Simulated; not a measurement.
# Electron bands of Al₂Cu

Khatyrkite (Al₂Cu) (space group I4/mcm, No. 140); a = 6.067 Å and c = 4.877 Å. These bands were computed with PBEsol (a plane-wave cutoff of 420 eV and 10 × 10 × 10 k-points). Dots are the computed points. Zero is the Fermi level.

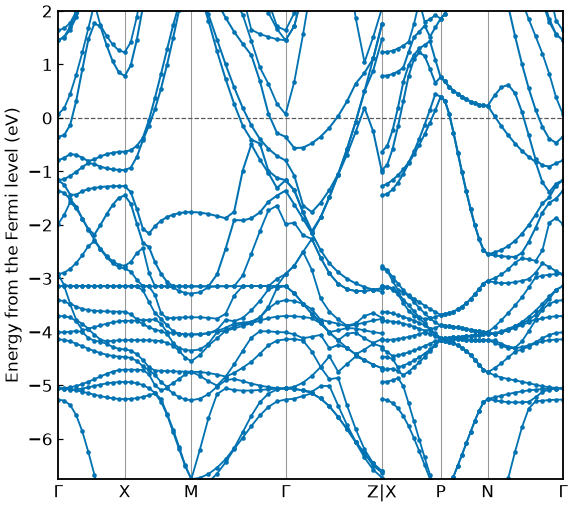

There is no gap: five bands pass through the Fermi level on the path. The lowest of them runs from −3.21 eV between Z and Γ (about 9 % of the way from Z) to 0.40 eV at P. Another, higher up, runs from −2.55 eV at N to 0.45 eV between P and X (about 9 % of the way from P).

Cost of the run (SCF, bands and DOS, PBEsol, Al2Cu, 6 atoms, k-mesh 10×10×10, cutoff 420 eV, dense mesh 16×16×16): 11 s of wall time on 4 threads of Intel Xeon Platinum 8488C (Sapphire Rapids), shared host.
